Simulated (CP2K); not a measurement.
**PBE/DZVP-MOLOPT-SR-GTH (core potential) run of C2H3N (acetonitrile)**

Aim: the vertical ionisation energy of C2H3N (acetonitrile) at PBE/DZVP-MOLOPT-SR-GTH (core potential), from 2 runs. 

The results are computed with CP2K 2026.2.

3 further runs of the same task are left out: 3 that didn't finish.

**Experimental background.**

From NIST CCCBDB, for the gas: dipole moment 3.92 D.

The results are compared with them further down.

## 1. The molecule

C2H3N has 6 atoms, charge 0, and is taken as a singlet. As SMILES, `CC#N`. Geometry: relaxed at PBE0-D4/def2-TZVP.

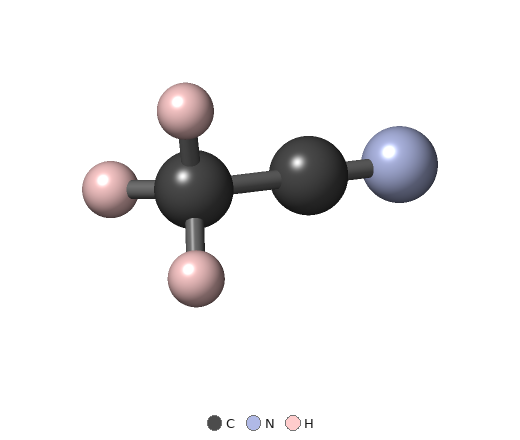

Viewed from a chosen angle; carbon dark grey, nitrogen light blue, hydrogen pink.

## 2. The energy at PBE/DZVP-MOLOPT-SR-GTH (core potential)

molecule.xyz

```xyz
6

C     -0.280940     0.335300    -0.214270
C      0.554920    -0.662210     0.423280
N      1.217610    -1.453160     0.928690
H      0.116120     0.582760    -1.199830
H     -1.297020    -0.044950    -0.329220
H     -0.310690     1.242250     0.391350
```

qs.inp

```
&GLOBAL
  PROJECT qs
  RUN_TYPE ENERGY
  PRINT_LEVEL MEDIUM
&END

&FORCE_EVAL
  METHOD QS
  &DFT
    BASIS_SET_FILE_NAME BASIS_MOLOPT
    POTENTIAL_FILE_NAME GTH_POTENTIALS
    &QS
      METHOD GPW
      EPS_DEFAULT 1.0E-10
    &END
    # real-space grids
    &MGRID
      CUTOFF 400
      REL_CUTOFF 50
      NGRIDS 4
    &END
    # no periodic images
    &POISSON
      PERIODIC NONE
      POISSON_SOLVER MULTIPOLE
    &END
    &SCF
      SCF_GUESS ATOMIC
      EPS_SCF 1.0E-06
      MAX_SCF 100
      ADDED_MOS 5
      &DIAGONALIZATION
        ALGORITHM STANDARD
      &END
      &MIXING
        METHOD BROYDEN_MIXING
        ALPHA 0.3
        NBUFFER 8
      &END
    &END
    &XC
      &XC_FUNCTIONAL PBE
      &END
    &END
    # extra output
    &PRINT
      &MOMENTS
        PERIODIC F
        REFERENCE COM
        MAX_MOMENT 1
      &END
      &MO ON
        ENERGIES T
        OCCUPATION_NUMBERS T
        NDIGITS 6
        &EACH
          QS_SCF 0
        &END
        ADD_LAST NUMERIC
      &END
      &HIRSHFELD OFF
      &END
    &END
  &END
  &SUBSYS
    &CELL
      ABC 9.5 9.7 9.1
      PERIODIC NONE
    &END
    &TOPOLOGY
      COORD_FILE_NAME molecule.xyz
      COORD_FILE_FORMAT XYZ
      &CENTER_COORDINATES
      &END
    &END
    &KIND C
      BASIS_SET DZVP-MOLOPT-SR-GTH-q4
      POTENTIAL GTH-PBE-q4
    &END
    &KIND N
      BASIS_SET DZVP-MOLOPT-SR-GTH-q5
      POTENTIAL GTH-PBE-q5
    &END
    &KIND H
      BASIS_SET DZVP-MOLOPT-SR-GTH-q1
      POTENTIAL GTH-PBE-q1
    &END
  &END
&END
```

Launch:

```sh
$ OMP_NUM_THREADS=1 cp2k.psmp -i qs.inp > qs.out 2>&1
```

The program printed:

```text
CP2K| version string:                                       CP2K version 2026.2
 CP2K| Input file name                                                    qs.inp

 GLOBAL| Basis set file name                                        BASIS_MOLOPT
 GLOBAL| Potential file name                                      GTH_POTENTIALS
 GLOBAL| Coordinate file name                                       molecule.xyz
 GLOBAL| Method name                                                        CP2K
 GLOBAL| Project name                                                         qs
 GLOBAL| Run type                                                         ENERGY
 GLOBAL| FFT library                                                       FFTW3
 GLOBAL| Diagonalization library                                       ScaLAPACK
 GLOBAL| Global print level                                               MEDIUM
 GLOBAL| Total number of message passing processes                             1
 GLOBAL| Number of threads for this process                                    1
 GLOBAL| CPU model name                                                  UNKNOWN

 CELL| Volume [angstrom^3]:                                           838.565000
 CELL| Vector a [angstrom]:       9.500     0.000     0.000   |a| =     9.500000
 CELL| Vector b [angstrom]:       0.000     9.700     0.000   |b| =     9.700000
 CELL| Vector c [angstrom]:       0.000     0.000     9.100   |c| =     9.100000
 CELL| Angle (b,c), alpha [degree]:                                    90.000000
 CELL| Angle (a,c), beta  [degree]:                                    90.000000
 CELL| Angle (a,b), gamma [degree]:                                    90.000000
 CELL| Numerically orthorhombic:                                             YES
 CELL| Periodicity                                                          NONE

 GENERATE|  Preliminary Number of Bonds generated:                             0
 GENERATE|  Achieved consistency in connectivity generation.

 PW_GRID| Information for grid number                                          1
 PW_GRID| Cutoff [a.u.]                                                     33.8
 PW_GRID| spherical cutoff:                                                   NO
 PW_GRID|   Bounds   1              0      49                Points:          50
 PW_GRID|   Bounds   2              0      49                Points:          50
 PW_GRID|   Bounds   3              0      49                Points:          50
 PW_GRID| Volume element (a.u.^3)  0.4527E-01     Volume (a.u.^3)      5658.9172
 PW_GRID| Grid span                                                    HALFSPACE

 DFT| Spin restricted Kohn-Sham (RKS) calculation                            RKS
 DFT| Multiplicity                                                             1
 DFT| Number of spin states                                                    1
 DFT| Charge                                                                   0
 DFT| Self-interaction correction (SIC)                                       NO
 DFT| Cutoffs: density                                              1.000000E-10
 DFT|          gradient                                             1.000000E-10
 DFT|          tau                                                  1.000000E-10
 DFT|          cutoff_smoothing_range                               0.000000E+00
 DFT| XC density smoothing                                                  NONE
 DFT| XC derivatives                                                          PW

 FUNCTIONAL| PBE:

 QS| Method:                                                                 GPW
 QS| Density plane wave grid type                        NON-SPHERICAL FULLSPACE
 QS| Number of grid levels:                                                    4
 QS| Density cutoff [a.u.]:                                                200.0
 QS| Multi grid cutoff [a.u.]: 1) grid level                               200.0
 QS|                           2) grid level                                66.7
 QS|                           3) grid level                                22.2
 QS|                           4) grid level                                 7.4
 QS| Grid level progression factor:                                          3.0
 QS| Relative density cutoff [a.u.]:                                        25.0
 QS| Interaction thresholds: eps_pgf_orb:                                1.0E-05
 QS|                         eps_filter_matrix:                          0.0E+00
 QS|                         eps_core_charge:                            1.0E-12
 QS|                         eps_rho_gspace:                             1.0E-10
 QS|                         eps_rho_rspace:                             1.0E-10
 QS|                         eps_gvg_rspace:                             1.0E-05
 QS|                         eps_ppl:                                    1.0E-02
 QS|                         eps_ppnl:                                   1.0E-07

 ATOMIC KIND INFORMATION

  1. Atomic kind: C                                     Number of atoms:       2

     Orbital Basis Set                                     DZVP-MOLOPT-SR-GTH-q4

       Number of orbital shell sets:                                           1
       Number of orbital shells:                                               5
       Number of primitive Cartesian functions:                                5
[... 130 lines left out ...]
  Step     Update method      Time    Convergence         Total energy    Change
[... 1 line left out ...]
  Decoupling Energy:                                               0.0000190815
[... 1 line left out ...]
  Decoupling Energy:                                               0.0000145285
[... 1 line left out ...]
  Decoupling Energy:                                               0.0000545037
[... 1 line left out ...]
  Decoupling Energy:                                               0.0001972554
[... 1 line left out ...]
  Decoupling Energy:                                               0.0003354159
[... 1 line left out ...]
  Decoupling Energy:                                               0.0004114257
[... 1 line left out ...]
  Decoupling Energy:                                               0.0005197791
[... 1 line left out ...]
  Decoupling Energy:                                               0.0005751454
[... 1 line left out ...]
  Decoupling Energy:                                               0.0005888793
[... 1 line left out ...]
  Decoupling Energy:                                               0.0005899419
[... 1 line left out ...]
  Decoupling Energy:                                               0.0005888554
[... 1 line left out ...]
  Decoupling Energy:                                               0.0005876934
[... 1 line left out ...]
  Decoupling Energy:                                               0.0005874031
[... 1 line left out ...]
  Decoupling Energy:                                               0.0005873285
[... 1 line left out ...]
  Decoupling Energy:                                               0.0005873667
[... 1 line left out ...]
  Decoupling Energy:                                               0.0005874012
[... 1 line left out ...]
  Decoupling Energy:                                               0.0005874324
[... 1 line left out ...]
  Decoupling Energy:                                               0.0005874251
[... 2 lines left out ...]
  *** SCF run converged in    18 steps ***

  Electronic density on regular grids:        -16.0000000000        0.0000000000
  Core density on regular grids:               15.9999999989       -0.0000000011
  Total charge density on r-space grids:       -0.0000000010
  Total charge density g-space grids:          -0.0000000010

  Overlap energy of the core charge distribution:               0.00000912296626
  Self energy of the core charge distribution:                -55.75205656988400
  Core Hamiltonian energy:                                     16.99060684692019
  Hartree energy:                                              22.68471459297071
  Exchange-correlation energy:                                 -7.00447824535286

  Total energy:                                               -23.08120425237970

 MO| EIGENVALUES AND OCCUPATION NUMBERS
 MO|
 MO|  Index      Eigenvalue [a.u.]        Eigenvalue [eV]             Occupation
 MO|      1              -0.829079             -22.560391               2.000000
 MO|      2              -0.714030             -19.429749               2.000000
 MO|      3              -0.470647             -12.806946               2.000000
[... 9 lines of this table left out ...]
 MO|     13               0.153591               4.179435               0.000000
 MO| Sum:                                                              16.000000
 MO| E(Fermi):           -0.295521 a.u.         -8.041547 eV
 MO| Band gap:            0.295193 a.u.          8.032614 eV

 !-----------------------------------------------------------------------------!
                     Mulliken Population Analysis

 #  Atom  Element  Kind  Atomic population                           Net charge
       1     C        1          4.283897                             -0.283897
       2     C        1          3.634780                              0.365220
       3     N        2          5.385042                             -0.385042
       4     H        3          0.898786                              0.101214
       5     H        3          0.898731                              0.101269
       6     H        3          0.898764                              0.101236
 # Total charge                             16.000000                  0.000000

 !-----------------------------------------------------------------------------!

 ELECTRIC/MAGNETIC MOMENTS
  Reference Point [Bohr]              9.91857473      8.32935481      9.51600166
  Charges
    Electronic=    -16.00000000    Core=    16.00000000    Total=     0.00000000
  Dipoles are based on the traditional operator.
  Dipole moment [Debye]
    X= -0.2264464E+01 Y=  0.2701433E+01 Z= -0.1730562E+01  Total=      3.9268795

 ENERGY| Total FORCE_EVAL ( QS ) energy [hartree]            -23.081204252379699

 MEMORY| Estimated peak process memory [MiB]                                1295

 -------------------------------------------------------------------------------
 ----                             MULTIGRID INFO                            ----
 -------------------------------------------------------------------------------
 count for grid        1:           9783          cutoff [a.u.]          200.00
 count for grid        2:           4506          cutoff [a.u.]           66.67
 count for grid        3:           2595          cutoff [a.u.]           22.22
 count for grid        4:            761          cutoff [a.u.]            7.41
 total gridlevel count  :          17645

 -------------------------------------------------------------------------------
 -                                                                             -
 -                                T I M I N G                                  -
 -                                                                             -
 -------------------------------------------------------------------------------
 SUBROUTINE                       CALLS  ASD         SELF TIME        TOTAL TIME
                                MAXIMUM       AVERAGE  MAXIMUM  AVERAGE  MAXIMUM
 CP2K                                 1  1.0    0.077    0.077   22.196   22.196
 qs_energies                          1  2.0    0.000    0.000   21.620   21.620
 scf_env_do_scf                       1  3.0    0.000    0.000   21.094   21.094
 scf_env_do_scf_inner_loop           18  4.0    0.002    0.002   21.094   21.094
 qs_ks_update_qs_env                 18  5.0    0.000    0.000   15.926   15.926
 rebuild_ks_matrix                   18  6.0    0.000    0.000   15.925   15.925
 qs_ks_build_kohn_sham_matrix        18  7.0    0.002    0.002   15.925   15.925
 qs_vxc_create                       18  8.0    0.000    0.000   12.627   12.627
 xc_vxc_pw_create                    18  9.0    0.145    0.145   12.627   12.627
 fft_wrap_pw1pw2                    329 10.1    0.005    0.005   10.702   10.702
 fft_wrap_pw1pw2_200                218 11.4    0.071    0.071   10.383   10.383
 xc_rho_set_and_dset_create          18 10.0    0.099    0.099    8.075    8.075
 fft3d_s                            330 12.0    6.437    6.437    6.446    6.446
 xc_pw_derive                       108 11.0    0.001    0.001    5.827    5.827
 xc_functional_eval                  18 11.0    0.000    0.000    5.696    5.696
 -------------------------------------------------------------------------------

 -------------------------------------------------------------------------------
```

Wall time 23 s (1 thread of Arm Neoverse V1, shared host); peak memory 1.3 GiB.

(Continued in part 2 of 2.)
